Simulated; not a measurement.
**The vacancy V_Cl in SrClF (P4/nmm) at charge 0**

One charge state (0) of a vacancy in SrClF (P4/nmm), run in a cell of 24 host atoms with 1 Cl taken out.

Main program and level: unnamed code; plane-wave PAW DFT, LDA; relaxation and single points of a defect supercell.

**1. Set-up**

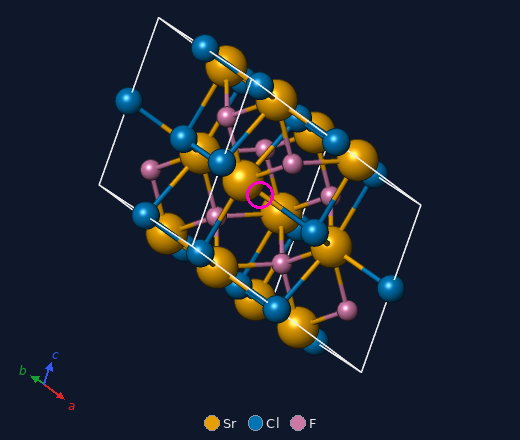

The cell as given, slightly off an axis (strontium orange, chlorine blue, fluorine pink). A ring marks the centre wherever it is empty. Some periodic images of atoms are drawn too.

The cell holds 23 atoms: 8 Sr, 7 Cl and 8 F. Its edges and angles: a = 8.860 Å, b = 8.860 Å, c = 8.860 Å, α = 126.1°, β = 126.1°, γ = 79.8°. It derives from SrClF (space group P4/nmm). Nearest the centre at fractional (0.322, 0.572, 0.250): Sr5 at 3.00 Å, Sr1 at 3.03 Å, Sr3 at 3.03 Å, Sr2 at 3.03 Å, Sr4 at 3.03 Å, F22 at 3.15 Å, F17 at 3.15 Å, F23 at 3.15 Å.

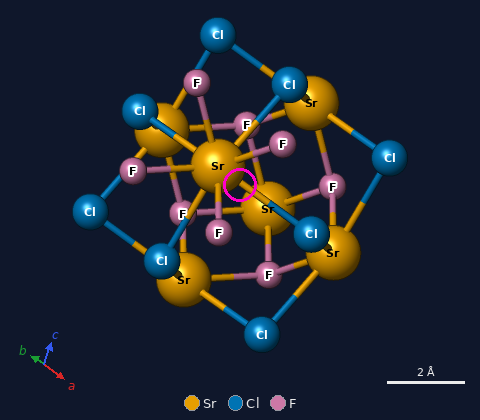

The atoms within 5 Å of the centre. A ring marks the centre wherever it is empty.

Screening for the image-charge correction: ε∞ = (3.08, 3.08, 3.02), ε0 = (7.75, 7.75, 7.61), computed on the host (DFPT, PBEsol, on the LDA cell), and a cell off the functional's own equilibrium shifts the ionic part.

The cell's shortest repeat is 8.0 Å.

The run is spin-polarised, with the moment locked to 1 μB.

**2. Geometry, LDA**

Each atom starts 0.08 Å or so off its site in a random direction: a symmetric start keeps its symmetry, and would miss off-centre moves and Jahn–Teller distortions. Forces are taken at the zone centre alone. The electron count is odd, so at least one spin is unpaired; this run locks the moment at 1 μB.

The input, q0_M1.relax_smeared/input.yaml:

```yaml
crystal:
  lattice:
    - [-4.01812889, 4.01812889, 6.79821378]
    - [4.01812889, -4.01812889, 6.79821378]
    - [4.01812889, 4.01812889, -6.79821378]
  atoms:
    - { symbol: Sr, position: [0.14902938, 0.39902938, 0.75] }
    - { symbol: Sr, position: [0.14902938, 0.89902938, 0.25] }
    - { symbol: Sr, position: [0.64902938, 0.39902938, 0.25] }
    - { symbol: Sr, position: [0.64902938, 0.89902938, 0.75] }
    - { symbol: Sr, position: [0.10097062, 0.35097062, 0.25] }
    - { symbol: Sr, position: [0.10097062, 0.85097062, 0.75] }
    - { symbol: Sr, position: [0.60097062, 0.35097062, 0.75] }
    - { symbol: Sr, position: [0.60097062, 0.85097062, 0.25] }
    - { symbol: Cl, position: [0.32194763, 0.07194763, 0.75] }
    - { symbol: Cl, position: [0.32194763, 0.57194763, 0.25] }
    - { symbol: Cl, position: [0.82194763, 0.07194763, 0.25] }
    - { symbol: Cl, position: [0.82194763, 0.57194763, 0.75] }
    - { symbol: Cl, position: [0.42805237, 0.17805237, 0.25] }
    - { symbol: Cl, position: [0.42805237, 0.67805237, 0.75] }
    - { symbol: Cl, position: [0.92805237, 0.17805237, 0.75] }
    - { symbol: Cl, position: [0.92805237, 0.67805237, 0.25] }
    - { symbol: F, position: [0.25, 0.25, 0.5] }
    - { symbol: F, position: [0.25, 0.75, 0.0] }
    - { symbol: F, position: [0.75, 0.25, 0.0] }
    - { symbol: F, position: [0.75, 0.75, 0.5] }
    - { symbol: F, position: [0.0, 0.0, 0.0] }
    - { symbol: F, position: [0.0, 0.5, 0.5] }
    - { symbol: F, position: [0.5, 0.0, 0.5] }
    - { symbol: F, position: [0.5, 0.5, 0.0] }
  supercell: [1, 1, 1]
  defects: [{ vacancy: 9 }]
basis:
  ecutwfc: 420
  xc_grid: 2
hamiltonian:
  xc: lda
kpoints:
  mp_grid: { grid: [1, 1, 1] }
magnetization:
  spin_polarized: true
  initial_magnetization: 1
  spin_locking: { lock_magnetization: hard }
scf:
  occupations: { method: fermi_dirac, width: 0.01 }
  max_iter: 100
output:
  forces: true
  charged_corrections: { epsilon: [3.08, 3.08, 3.02], static_epsilon: [7.75, 7.75, 7.61] }
relax:
  f_tol: 0.01
  max_steps: 80
  random_displacement: { amplitude: 0.08, seed: 7 }
checkpoint:
  write: "../q0_M1.relax_smeared.run"
  compress: false
  write_wavefunctions: true
  write_every: 100000
```

Launch:

```sh
$ dft run input.yaml --threads 4 --pin off --max-ram 7536MiB --backend cpu --events-out ev --progress --plain --runs-dir out
```

Numbers of over 12 decimals in the logs are rounded to 6 here.

Output:

```text
[... repeated set-up lines and file paths are left out, and long positions are rounded to six places ...]
Engine: dft, x86_64-unknown-linux-gnu
Pseudopotentials: kind: paw
Pseudopotential: Sr, paw, valence charge 10, recommended cutoff 420 eV (normal), Sr.paw
Pseudopotential: Cl, paw, valence charge 7, recommended cutoff 420 eV (normal), Cl.paw
Pseudopotential: F, paw, valence charge 7, recommended cutoff 420 eV (normal), F.paw
Functional definition: SPW92
  exchange = slater_x
  correlation = pw_c
Crystal: 23 atoms, lattice volume = 439.038 Å³
Basis set: ecut = 420 eV, 8603 PW (Γ), exchange–correlation on 120×120×120 points (8 copies of the dense FFT grid, shifted against one another)
Bands: 116, of which v1, the nominal top of the filled ones, is band 93 counted from 1 (92 counted from 0)
Symmetry: 1 space group operations
k-points: 1
Non-local potential: Sr, projectors of the file, l = 0: 3, l = 1: 2, l = 2: 2
Non-local potential: Cl, projectors of the file, l = 0: 2, l = 1: 2, l = 2: 2
Non-local potential: F, projectors of the file, l = 0: 2, l = 1: 2, l = 2: 1
PAW form: soft (Blöchl's): semilocal exchange-correlation on the pseudo side does not see the compensation charge
PAW frozen core: Sr, regenerated for the run's functional, and the local potential with it (the file was generated under x = pbe(κ = 0.804, μ = 0.219515), c = pbe(β = 0.066725))
PAW frozen core: Cl, regenerated for the run's functional, and the local potential with it (the file was generated under x = pbe(κ = 0.804, μ = 0.219515), c = pbe(β = 0.066725))
PAW frozen core: F, regenerated for the run's functional, and the local potential with it (the file was generated under x = pbe(κ = 0.804, μ = 0.219515), c = pbe(β = 0.066725))
PAW one-centre angular grid: Sr, 110 points (default); XC on 64 Gauss nodes
PAW one-centre angular grid: Cl, 110 points (default); XC on 64 Gauss nodes
PAW one-centre angular grid: F, 110 points (default); XC on 64 Gauss nodes
Initial density: superposition of atomic densities (chi_scale 0.1, normalization cell, long waves kept (reshape's long-wave potential 0.19 eV rms))
Starting moments: Σ|m| = 1 μB on 23 of 23 sites
Initial wavefunctions: pseudopotential atomic-orbital guess
Functional: x = slater, c = lda
SCF iter   1: F=—  HF=-41296.907144 eV  |F-HF|=—  |Δ(HF+E_count)|=         —  Δρ=8.60e-2 (↑8.60e-2 ↓8.38e-2)  dr2=1.29e2  dr2_m=3.83e-2  M=1.000 μB ∫|m|=1.027 μB  β_m=0.30  ethr=3.10e-3  ⟨swp⟩=10.0  Hψ=1378  notcnv=0  defer=22
preconditioner: auto → Resta (q_TF=auto, 2.362 Å⁻¹)  ε∞=3.7  [insulator: Δε(μ)=0.946 eV  Ē_g=14.030 eV  σ=0.010 eV  W_gap=1.00  n_scr=88 (ndim 8)  ℏωp=23.0 eV  f_vac=0.001  D(μ)=0.00/eV (n_scr^D=0)  ε∞_Penn≈3.7]
spin=Collinear: Resta preconditioning applied to the charge; magnetization (m = ρ↑ − ρ↓) channel mixes plain (no charge-response kernel on spin).
SCF iter   2: F=—  HF=-41270.522964 eV  |F-HF|=—  |Δ(HF+E_count)|=    2.64e1  Δρ=1.83e-2 (↑1.83e-2 ↓1.81e-2)  dr2=1.20e1  dr2_m=2.47e-2  M=1.000 μB ∫|m|=1.019 μB  β_m=0.34  ethr=3.10e-3  ⟨swp⟩=4.0  Hψ=546  notcnv=0  defer=38
SCF iter   3: F=—  HF=-41267.576851 eV  |F-HF|=—  |Δ(HF+E_count)|=    2.95e0  Δρ=1.14e-2 (↑1.06e-2 ↓1.14e-2)  dr2=4.06e0  dr2_m=1.09e-2  M=1.000 μB ∫|m|=1.029 μB  β_m=0.59  ethr=3.10e-3  ⟨swp⟩=3.5  Hψ=424  notcnv=0  defer=38
SCF iter   4: F=—  HF=-41265.971239 eV  |F-HF|=—  |Δ(HF+E_count)|=    1.61e0  Δρ=3.59e-3 (↑3.35e-3 ↓3.59e-3)  dr2=1.37e-1  dr2_m=2.86e-4  M=1.000 μB ∫|m|=1.035 μB  β_m=0.74  ethr=2.19e-3  ⟨swp⟩=4.0  Hψ=403  notcnv=0  defer=38
SCF iter   5: F=—  HF=-41265.968412 eV  |F-HF|=—  |Δ(HF+E_count)|=   2.83e-3  Δρ=2.16e-3 (↑2.15e-3 ↓2.16e-3)  dr2=4.88e-2  dr2_m=6.62e-5  M=1.000 μB ∫|m|=1.030 μB  β_m=0.65  ethr=7.38e-5  ⟨swp⟩=3.0  Hψ=451  notcnv=0  defer=38
SCF iter   6: F=—  HF=-41265.957856 eV  |F-HF|=—  |Δ(HF+E_count)|=   1.06e-2  Δρ=3.72e-4 (↑3.49e-4 ↓3.72e-4)  dr2=1.93e-3  dr2_m=1.95e-5  M=1.000 μB ∫|m|=1.030 μB  β_m=0.67  ethr=2.64e-5  ⟨swp⟩=3.0  Hψ=376  notcnv=0  defer=38
SCF iter   7: F=—  HF=-41265.959922 eV  |F-HF|=—  |Δ(HF+E_count)|=   2.07e-3  Δρ=1.11e-4 (↑1.11e-4 ↓1.07e-4)  dr2=1.82e-4  dr2_m=2.03e-6  M=1.000 μB ∫|m|=1.030 μB  β_m=0.84  ethr=1.05e-6  ⟨swp⟩=3.0  Hψ=362  notcnv=0  defer=38
SCF iter   8: F=—  HF=-41265.960168 eV  |F-HF|=—  |Δ(HF+E_count)|=   2.46e-4  Δρ=4.89e-5 (↑4.66e-5 ↓4.89e-5)  dr2=2.88e-5  dr2_m=5.87e-8  M=1.000 μB ∫|m|=1.030 μB  β_m=0.76  ethr=9.86e-8  ⟨swp⟩=2.5  Hψ=388  notcnv=0  defer=38
SCF iter   9: F=—  HF=-41265.960165 eV  |F-HF|=—  |Δ(HF+E_count)|=   3.14e-6  Δρ=2.13e-5 (↑2.11e-5 ↓2.13e-5)  dr2=5.88e-6  dr2_m=1.45e-8  M=1.000 μB ∫|m|=1.030 μB  β_m=0.71  ethr=1.56e-8  ⟨swp⟩=2.0  Hψ=363  notcnv=0  defer=38
SCF iter  10: F=-41265.960165 eV  HF=-41265.960165 eV  |F-HF|=3.01e-8  |Δ(HF+E_count)|=   6.60e-7  Δρ=3.83e-6 (↑3.61e-6 ↓3.83e-6)  dr2=3.77e-7  dr2_m=2.28e-9  M=1.000 μB ∫|m|=1.030 μB  ethr=1.35e-9  ⟨swp⟩=4.5  Hψ=688  notcnv=0
SCF 1 converged in 10 iterations: F = -41265.960165 eV  dr2 = 3.77e-7
  greatest PAW one-centre occupation: 0.987 electrons in one spin orbital (limit 2), on the Sr atom at site 3 (counted from 0), in its partial waves of l = 0
relax step   1: F+E_penalty+E_count = -41265.96016460 eV  Δ(F+E_penalty+E_count) = +0.000e0 eV  max|allowed force component| = 6.199e-1 eV/Å  Δτ_max = 0.0000 Å  (10 SCF iters, dr2 threshold 2.50e-6 eV, accepted)
[... the SCF cycles and remarks between the steps are left out from here to the last step ...]
relax step   2: F+E_penalty+E_count = -41266.10713378 eV  Δ(F+E_penalty+E_count) = -1.470e-1 eV  max|allowed force component| = 7.315e-1 eV/Å  Δτ_max = 0.1945 Å  (7 SCF iters, dr2 threshold 2.40e-5 eV, accepted)
relax step   3: F+E_penalty+E_count = -41266.33782392 eV  Δ(F+E_penalty+E_count) = -2.307e-1 eV  max|allowed force component| = 2.049e-2 eV/Å  Δτ_max = 0.0957 Å  (6 SCF iters, dr2 threshold 3.34e-5 eV, accepted)
relax step   4: F+E_penalty+E_count = -41266.33782601 eV  Δ(F+E_penalty+E_count) = -2.092e-6 eV  max|allowed force component| = 2.055e-2 eV/Å  Δτ_max = 0.0000 Å  (4 SCF iters, accepted)
SCF iter   1: F=—  HF=-41266.337482 eV  |F-HF|=—  |Δ(HF+E_count)|=         —  Δρ=2.27e-4 (↑2.27e-4 ↓2.08e-4)  dr2=6.29e-4  dr2_m=1.43e-6  M=1.000 μB ∫|m|=1.032 μB  β_m=0.30  ethr=5.44e-6  ⟨swp⟩=7.0  Hψ=587  notcnv=0  defer=31
SCF iter   2: F=—  HF=-41266.337328 eV  |F-HF|=—  |Δ(HF+E_count)|=   1.54e-4  Δρ=1.51e-4 (↑1.51e-4 ↓1.38e-4)  dr2=2.86e-4  dr2_m=7.25e-7  M=1.000 μB ∫|m|=1.032 μB  β_m=0.60  ethr=3.40e-7  ⟨swp⟩=1.5  Hψ=269  notcnv=0  defer=31
SCF iter   3: F=—  HF=-41266.337228 eV  |F-HF|=—  |Δ(HF+E_count)|=   1.00e-4  Δρ=2.06e-5 (↑2.06e-5 ↓2.05e-5)  dr2=3.61e-6  dr2_m=1.28e-8  M=1.000 μB ∫|m|=1.032 μB  β_m=0.70  ethr=1.55e-7  ⟨swp⟩=2.0  Hψ=353  notcnv=0  defer=31
SCF iter   4: F=—  HF=-41266.338198 eV  |F-HF|=—  |Δ(HF+E_count)|=   9.70e-4  Δρ=7.69e-6 (↑7.61e-6 ↓7.69e-6)  dr2=7.60e-7  dr2_m=9.90e-10  M=1.000 μB ∫|m|=1.032 μB  β_m=0.70  ethr=1.95e-9  ⟨swp⟩=2.0  Hψ=376  notcnv=0  defer=31
SCF iter   5: F=—  HF=-41266.338197 eV  |F-HF|=—  |Δ(HF+E_count)|=   1.11e-7  Δρ=3.16e-6 (↑3.16e-6 ↓3.16e-6)  dr2=1.35e-7  dr2_m=8.59e-11  M=1.000 μB ∫|m|=1.032 μB  β_m=0.64  ethr=4.11e-10  ⟨swp⟩=2.0  Hψ=368  notcnv=0  defer=31
SCF iter   6: F=-41266.338197 eV  HF=-41266.338197 eV  |F-HF|=1.96e-9  |Δ(HF+E_count)|=   2.98e-8  Δρ=1.01e-6 (↑1.00e-6 ↓1.01e-6)  dr2=1.48e-8  dr2_m=4.51e-11  M=1.000 μB ∫|m|=1.032 μB  ethr=5.41e-11  ⟨swp⟩=4.0  Hψ=682  notcnv=0
SCF 5 converged in 6 iterations: F = -41266.338197 eV  dr2 = 1.48e-8
relax step   5: F+E_penalty+E_count = -41266.33819740 eV  Δ(F+E_penalty+E_count) = -3.714e-4 eV  max|allowed force component| = 2.390e-3 eV/Å  Δτ_max = 0.0052 Å  (6 SCF iters, accepted)
NSCF: frozen V_eff on 1 k-points
the band table was solved once a step of the walk had ended and its energy, with any forces and stress, was formed, with the checks that follow a solve (1259 applications of the Hamiltonian). They found nothing against the state; [...]
SCF converged after 6 iterations
Stability checked in part: among states of this total moment the steps that led to this state did not find it unstable. No probe was made; neither looks for a lower state of another moment (fixed_total_moment; see scf.lower_state_search)
Magnetization: 1.0000 μB (93.0000 up, 92.0000 down)
Absolute magnetization: 1.0315 μB (∫|ρ↑−ρ↓|, with the PAW one-centre terms)
Spin contamination: 0.0006 ħ² per cell (⟨S²⟩ above its minimum at these occupations)
Per-site moments (μB) at R_I (Å): [(0.012416, 1.002438), (0.012412, 1.002387), (0.012405, 1.002374), [... 20 left out ...]
Free energy (F): -41266.338197 eV
Harris-Foulkes:  -41266.338197 eV  (|F-HF|=1.96e-9)
Internal energy: -41266.338197 eV  (E = F + TS)
E sigma→0 (E₀):  -41266.338197 eV
Fermi energy:    9.362483 (↑ 9.664093, ↓ 7.173773) eV
--- Per-component energies (eV) ---
  E_band       = -954.089370
  E_kinetic    = 4757.892019
  E_local      = -12460.299290  (includes V_loc(G=0)·N_el)
  E_nonlocal   = 2467.973553
  E_hartree    = 4062.815187
  E_xc         = -2753.482581
  E_vxc        = -2972.665872  (∫ρ·V_xc dr)
  E_paw        = -26655.061238  (= ΣΔE_a)
  E_vpaw       = -872.635205  (= ΣTr[D̂ρ^β])
  E_aug_tail   = 0.016967  (compensation charges beyond the density's cutoff)
  E_ewald      = -10690.785354
  E_core_change = 4.592539  (= ΣΔE_core)
  E_smearing   = -0.000000  (= −TS)
  E_closure    = -0.000000  (closes the sum)
  Σ components = -41266.338197   (vs F -41266.338197, Δ=0.00e0)
--- Forces (eV/Å), atoms counted from 1 ---
  atom   1  Sr     0.00044561     0.00061166    -0.00028373
  atom   2  Sr    -0.00125514    -0.00005058    -0.00024047
  atom   3  Sr     0.00013136    -0.00020254    -0.00107267
  atom   4  Sr    -0.00003201     0.00013255    -0.00096051
  atom   5  Sr    -0.00045920    -0.00078085     0.00218982
  atom   6  Sr    -0.00050590    -0.00002488     0.00008628
  atom   7  Sr     0.00028166     0.00031076    -0.00022698
  atom   8  Sr    -0.00022666    -0.00037565    -0.00027209
  atom   9  Cl     0.00017551    -0.00138951     0.00105309
  atom  10  Cl    -0.00027584    -0.00032839    -0.00238942
  atom  11  Cl     0.00005259    -0.00079957    -0.00079923
  atom  12  Cl    -0.00007253    -0.00066292    -0.00023519
  atom  13  Cl     0.00051958     0.00164252     0.00016818
  atom  14  Cl     0.00212748     0.00064496     0.00105285
  atom  15  Cl    -0.00074169    -0.00020734     0.00089687
  atom  16  F     -0.00014959     0.00080948     0.00034452
  atom  17  F      0.00034600     0.00081591    -0.00017015
  atom  18  F     -0.00008433    -0.00008140    -0.00024512
  atom  19  F     -0.00048217     0.00005329    -0.00001192
  atom  20  F     -0.00075370     0.00031542     0.00061122
  atom  21  F      0.00144587    -0.00044112     0.00041653
  atom  22  F     -0.00028096     0.00000028    -0.00007198
  atom  23  F     -0.00014390    -0.00003421     0.00017215
  max |Σ_I F_I| component: 6.20e-5 eV/Å
--- Band table (eV) ---
  k-point 0 ↑: bands = ["-26.8516", "-26.8090", "-26.8013", "-26.7831", [... 108 left out ...] "13.2691", "13.3313", "13.3318", "13.6426"]
  k-point 0 ↓: bands = ["-26.8426", "-26.8066", "-26.7899", "-26.7747", [... 108 left out ...] "13.3110", "13.3890", "13.3894", "13.6893"]
--- Relaxed structure (5 steps of the walk, 5 accepted, 0 SCFs on fresh bases) ---
  F+E_penalty+E_count = -41266.33819740 eV   max|allowed force component| = 2.390e-3 eV/Å
  atoms:
    - { symbol: Sr, position: [0.145418, 0.397347, 0.746766] }
    - { symbol: Sr, position: [0.145431, 0.899873, 0.249301] }
    - { symbol: Sr, position: [0.647938, 0.397387, 0.249252] }
    - { symbol: Sr, position: [0.647919, 0.899877, 0.751736] }
    - { symbol: Sr, position: [0.099638, 0.351566, 0.249257] }
    - { symbol: Sr, position: [0.099058, 0.850994, 0.749273] }
    - { symbol: Sr, position: [0.599063, 0.351022, 0.749233] }
    - { symbol: Sr, position: [0.598267, 0.850222, 0.249238] }
    - { symbol: Cl, position: [0.319405, 0.071273, 0.749348] }
    - { symbol: Cl, position: [0.818017, 0.069965, 0.249226] }
    - { symbol: Cl, position: [0.819437, 0.571318, 0.749337] }
    - { symbol: Cl, position: [0.424549, 0.181474, 0.249317] }
    - { symbol: Cl, position: [0.424432, 0.676394, 0.744122] }
    - { symbol: Cl, position: [0.929415, 0.181269, 0.754073] }
    - { symbol: Cl, position: [0.929472, 0.676469, 0.249317] }
    - { symbol: F, position: [0.249087, 0.250281, 0.500015] }
    - { symbol: F, position: [0.248626, 0.748057, 0.001758] }
    - { symbol: F, position: [0.747601, 0.250315, -0.001520] }
    - { symbol: F, position: [0.743573, 0.748056, 0.496731] }
    - { symbol: F, position: [-0.001654, -0.000449, -0.001464] }
    - { symbol: F, position: [-0.001645, 0.500989, 0.499989] }
    - { symbol: F, position: [0.496098, -0.004449, 0.496725] }
    - { symbol: F, position: [0.496103, 0.500584, 0.001758] }
```

The job ended after 6.4 s (4 threads of Intel Xeon Platinum 8488C (Sapphire Rapids), shared host; peak memory 0.69 GiB).

Step by step:

```tsv
step	energy less that of the first step (eV)	largest force component (eV/Å)
1	0.0000	0.6199
2	-0.1470	0.7315
3	-0.3777	0.0205
4	-0.3777	0.0206
5	-0.3780	0.0024
```

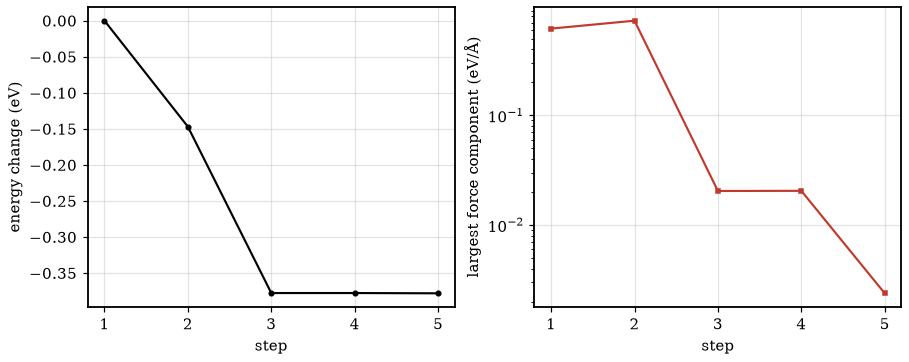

Energy and largest force along the relaxation.

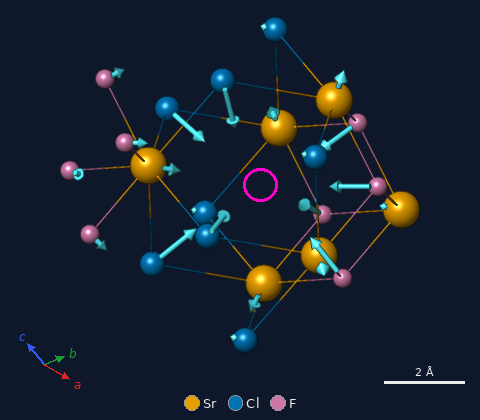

Displacements in the relaxation from the typed sites near the centre, exaggerated, the mean shift taken out; the longest in the cell stands for 0.03 Å. A ring marks the centre wherever it is empty.

The atoms that moved most (Å, from the sites as typed, ahead of the random displacement, the mean shift of all atoms taken out):

```tsv
atom	dx	dy	dz	length
Cl13	-0.021	-0.021	0.017	0.034
Cl12	0.020	-0.020	0.017	0.033
Cl15	-0.020	0.020	0.016	0.033
Cl14	0.019	0.020	0.016	0.032
F19	0.000	-0.020	-0.022	0.030
F23	0.020	0.000	-0.022	0.030
F22	-0.020	0.000	-0.022	0.030
F17	0.000	0.020	-0.022	0.029
```

The relaxed structure:

```xyz
23
Lattice="-4.0181 4.0181 6.7982 4.0181 -4.0181 6.7982 4.0181 4.0181 -6.7982" Properties=species:S:1:pos:R:3 pbc="T T T"
Sr    4.0129    1.9883   -1.3868
Sr    4.0332   -2.0297    5.4114
Sr   -0.0052    2.0083    5.4119
Sr    4.0330    2.0082    5.4118
Sr    2.0138   -0.0107    1.3729
Sr    6.0321   -0.0107    1.3649
Sr    2.0139    4.0072    1.3654
Sr    2.0139   -0.0109    8.1528
Cl    2.0140    4.0080   -2.4383
Cl   -2.0043    4.0072    4.3424
Cl    2.0140    4.0079    4.3605
Cl    0.0251    1.9785    2.4250
Cl    4.0024    1.9776    2.4249
Cl    0.0238    6.0361    2.4243
Cl   -0.0148    2.0184    9.2226
F     2.0139    2.0043   -0.0044
F     2.0138   -1.9997    6.7637
F    -2.0043    1.9921    6.7944
F     2.0139    1.9779    6.7635
F    -0.0010   -0.0107   -0.0043
F     4.0287   -0.0106   -0.0044
F    -0.0154    4.0072   -0.0345
F     0.0251   -0.0109    6.7637
```

The largest force component ends at 0.0024 eV/Å, within the tolerance of 0.01 eV/Å. The energy fell by 0.38 eV, counted from the randomly displaced start.

The atoms nearest to the centre after the run:

```tsv
atom	distance (Å)
Sr5	3.004
Sr3	3.027
Sr4	3.033
Sr1	3.041
Sr2	3.047
F19	3.099
F23	3.103
F22	3.110
F17	3.113
```

(Continued in part 2 of 2.)

[Logs are printed without paths, hosts, clocks, repeated set-up lines and the standing remarks that a program may print on its own settings, such as how far it seeks lower states.]

[Hosts, paths, dates, database ids (printed as entryN), source tags and the programs' standing remarks are cut or masked in the printed files.]

[A defect's name tells the site on which it was built; relaxed atoms can leave that site.]

[For some hosts the program warned that the k-mesh of the response run may be too coarse for force constants and the static dielectric constant; such warnings are not shown here.]
